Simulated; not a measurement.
# Paramagnetic NMR shifts of Li₆VCl₈ against temperature

Li₆VCl₈ in the cubic space group Fm3̄m. Each V ion has spin 3/2; the little of its spin density that sits at the other nuclei shifts their NMR lines. That density was computed with PBEsol (U = 3.25 eV on V), relaxed atoms and all moments parallel, and scaled down to the polarisation that a field gives above the ordering temperature, as S(S + 1)/(T − θ), with θ set to zero, which leaves the size of the shifts rough.

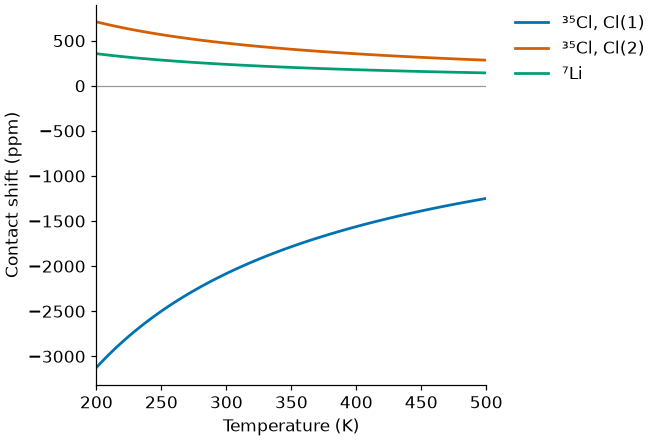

Of the nuclei drawn, Cl(1) shifts most, from −2840 ppm at 220 K to −1300 ppm at 480 K. Nearest V atoms: one at 2.49 Å from Cl(1); four at 4.46 Å from Cl(2). With θ = 0 each shift is proportional to 1/T, which is Curie's law; couplings between the moments change that. Where the shift is negative, as on Cl(1), the spin density at the nucleus points against the moments. Ordinary chemical shifts hardly change with temperature, so such a plot tells the two apart. Orbital shifts and those from an anisotropic g aren't included.

Measured cost: 8.2 s on 4 threads of Arm Neoverse V1, shared host (SCF and fields at the nuclei, PBEsol+U, spin-polarised, Li6VCl8, 15 atoms, k-mesh 4×4×4, cutoff 420 eV).
